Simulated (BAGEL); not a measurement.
# HF/cc-pVTZ (density fitting with cc-pvqz-jkfit) run of ClF (chlorine monofluoride)

What is the vertical singlet–triplet gap of ClF (chlorine monofluoride) at HF/cc-pVTZ (density fitting with cc-pvqz-jkfit)? 

The calculation is run with BAGEL 1.2.2.

7 further runs of the same task are left out: 2 that didn't finish, 5 set aside as unsound or not needed.

**The experiment to reproduce.**

NIST CCCBDB quotes, for the gas: dipole moment 0.88 D.

The runs below are set against these values where they give the same quantity.

## (1) The system as given

ClF has 2 atoms, charge 0, and is taken as a singlet. SMILES: `FCl`. The shape is that of a PBE0-D4/def2-TZVP optimisation.

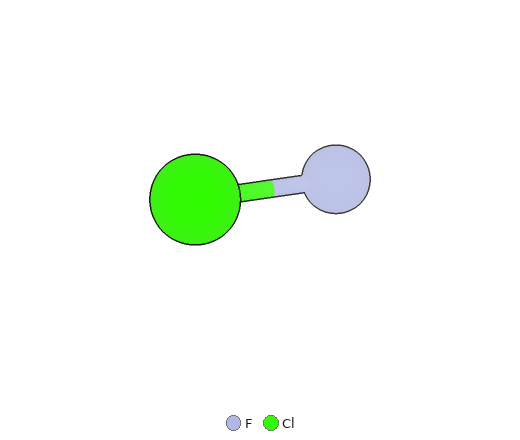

The structure, seen from a chosen angle (fluorine light blue, chlorine green).

## (2) A single-point energy at HF/cc-pVTZ (density fitting with cc-pvqz-jkfit)

Contents of job.json:

```json
{ "bagel": [

{
  "title": "molecule",
  "basis": "cc-pvtz.json",
  "df_basis": "cc-pvqz-jkfit",
  "angstrom": true,
  "geometry": [
    { "atom": "F", "xyz": [    0.000000,    0.000000,    0.031290 ] },
    { "atom": "Cl", "xyz": [    0.000000,    0.000000,    1.650960 ] }
  ]
},
{
  "title": "hf"
},
{
  "title": "print",
  "file": "orbitals.molden",
  "orbitals": true
}

]}
```

The basis set cc-pVTZ is read from a file made from the Basis Set Exchange's data (not shown).

The run is started by

```console
BAGEL_NUM_THREADS=1 BAGEL job.json > job.out
```

The log of the run:

```text
* using 1 threads per process

  ===============================================================
  ===============================================================

  *** Geometry ***

  { "atom" : "F", "xyz" : [      0.000000,      0.000000,      0.059130 ] },
  { "atom" : "Cl", "xyz" : [      0.000000,      0.000000,      3.119862 ] },

  Number of auxiliary basis functions:      254

  Since a DF basis is specified, we compute 2- and 3-index integrals:
    o Being stored without compression. Storage requirement is 0.008 GB

  Number of basis functions:       64
  Number of electrons      :       26

    * METHOD: MOLECULE                             0.04

  *** RHF ***

  === Nuclear Repulsion ===
    49.9880304213

      * DIIS with orbital gradients will be used.

  === RHF iteration (cc-pvtz.json) ===
      0       -558.79902797          0.02044234           0.01
      1       -558.84639215          0.01592773           0.01
      2       -558.90085997          0.00117487           0.01
      3       -558.90126280          0.00033116           0.01
      4       -558.90129321          0.00007945           0.01
      5       -558.90129580          0.00002438           0.01
      6       -558.90129616          0.00000550           0.01
      7       -558.90129617          0.00000143           0.01
      8       -558.90129618          0.00000049           0.01
      9       -558.90129618          0.00000011           0.01
     10       -558.90129618          0.00000003           0.01
     11       -558.90129618          0.00000001           0.01
    * SCF iteration converged.

    * Permanent dipole moment:
           (   -0.000000,    -0.000000,    -0.465326) a.u.

    * METHOD: HF                                   0.14

    * METHOD: PRINT                                0.01

  ===============================================================
```

It took 0.32 s on 1 thread of Arm Neoverse V2, shared host.

## (3) The triplet, same level

Contents of input.json:

```json
{ "bagel" : [

{
  "title" : "molecule",
  "basis" : "cc-pvtz.json",
  "df_basis" : "cc-pvqz-jkfit",
  "angstrom" : true,
  "geometry" : [
    { "atom" : "F", "xyz" : [    0.000000,    0.000000,    0.031290 ] },
    { "atom" : "Cl", "xyz" : [    0.000000,    0.000000,    1.650960 ] }
  ]
},
{
  "title" : "uhf",
  "charge" : 0,
  "nopen" : 2
},
{
  "title" : "print",
  "file" : "orbitals.molden",
  "orbitals" : true
}

]}
```

The basis set cc-pVTZ is read from a file made from the Basis Set Exchange's data (not shown).

The run is started by

```console
BAGEL_NUM_THREADS=1 BAGEL input.json > input.out
```

The log of the run:

```text
* using 1 threads per process

  ===============================================================
  ===============================================================

  *** Geometry ***

  { "atom" : "F", "xyz" : [      0.000000,      0.000000,      0.059130 ] },
  { "atom" : "Cl", "xyz" : [      0.000000,      0.000000,      3.119862 ] },

  Number of auxiliary basis functions:      254

  Since a DF basis is specified, we compute 2- and 3-index integrals:
    o Being stored without compression. Storage requirement is 0.008 GB

  Number of basis functions:       64
  Number of electrons      :       26

    * METHOD: MOLECULE                             0.04

  *** Open-shell HF ***

  === Nuclear Repulsion ===
    49.9880304213

      * DIIS with orbital gradients will be used.

  === UHF iteration (cc-pvtz.json) ===
      0       -558.62708104          0.04325992           0.02
      1       -558.68360054          0.03827737           0.02
      2       -558.72938679          0.02737391           0.02
      3       -558.78836005          0.00148440           0.02
      4       -558.78928001          0.00096327           0.02
      5       -558.78970588          0.00059211           0.02
      6       -558.78994432          0.00019799           0.02
      7       -558.78997345          0.00006248           0.02
      8       -558.78997801          0.00002634           0.02
      9       -558.78997917          0.00001279           0.02
     10       -558.78997932          0.00000564           0.02
     11       -558.78997935          0.00000185           0.02
     12       -558.78997935          0.00000074           0.02
     13       -558.78997935          0.00000019           0.02
     14       -558.78997935          0.00000005           0.02
     15       -558.78997935          0.00000002           0.02
     16       -558.78997935          0.00000001           0.02
    * SCF iteration converged.

    * S^2 (UHF) is 2.0225

    * Permanent dipole moment:
           (   -0.000000,    -0.000000,    -0.612881) a.u.

    * METHOD: UHF                                  0.36

    * METHOD: PRINT                                0.01

  ===============================================================
```

Run time: 0.54 s. Hardware: 1 thread of Arm Neoverse V2, shared host.

## (4) Results

Level: HF/cc-pVTZ (density fitting with cc-pvqz-jkfit).

| quantity | value |
| --- | --- |
| singlet: total energy | -558.90130 Eh |
| singlet: dipole moment | 1.18 D |
| singlet: HOMO energy | -13.34 eV |
| singlet: LUMO energy | 1.89 eV |
| singlet: HOMO–LUMO gap | 15.23 eV |
| triplet: total energy | -558.78998 Eh |
| triplet: dipole moment | 1.56 D |
| triplet: ⟨S²⟩ | 2.022 |
| vertical energy of the triplet above the singlet | 3.029 eV |

**Reading.** At this shape the triplet lies 3.03 eV (70 kcal/mol) above the singlet. At HF/cc-pVTZ: The measured dipole moment is 0.88 D (NIST CCCBDB); the computed value is 0.30 D (34 %) too high.
